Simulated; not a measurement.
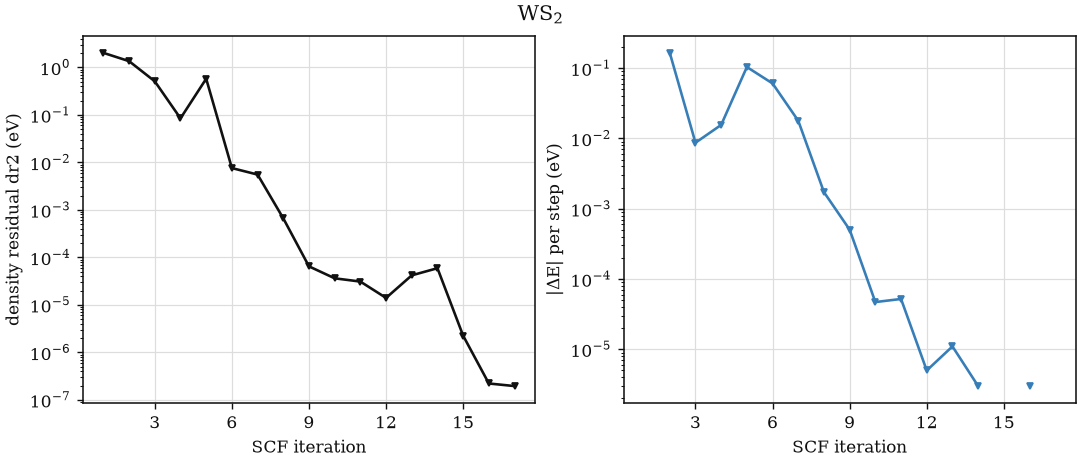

The plot shows the SCF iterations of a calculation: density residual dr2, step-to-step change of the Harris–Foulkes energy. Energy differences below 3 × 10⁻⁶ eV aren't drawn.

WS$_{2}$ (3 atoms in the cell), run with an electronic-structure code.

```
crystal:
  lattice:
    - [3.1835163552, 0.0, 0.0]
    - [-1.5917581776, 2.7570060369, 0.0]
    - [0.0, 0.0, 16.95057789]
  atoms:
    - { symbol: W, position: [0.3333333333, 0.6666666667, 0.0] }
    - { symbol: S, position: [0.77177262, 0.4102762314, 0.9168487458] }
    - { symbol: S, position: [0.6666666667, 0.3333333333, 0.09200051] }
basis:
  ecutwfc: 420
kpoints:
  mp_grid: { grid: [12, 12, 2] }
hamiltonian:
  xc: lda
  dispersion: d3bj
  hubbard: { sites: [{ species: W, l: d, u_eff: 8.0 }], double_counting: fll }
scf:
  occupations: { method: gaussian, width: 0.05 }
output:
  forces: true
  eigenvalues: true
  stress: true
accuracy: medium
```

Launched with:
```bash
dft run input.yaml --threads 1 --pin off --max-ram 2560MiB --backend cpu --events-out ev --progress --plain --runs-dir out
```

Was self-consistency reached?

Answer. It did not finish: the time limit cut it off after 17 iterations. The residual is still falling at the last step (down to 2 × 10⁻⁷).

The run behind this (3 atoms in its input) was stopped at its time limit after 58 s of wall time on one thread of Intel Xeon at 2.7 GHz, with a peak memory of 0.7 GiB. The host was shared with other jobs. The program was a development build.
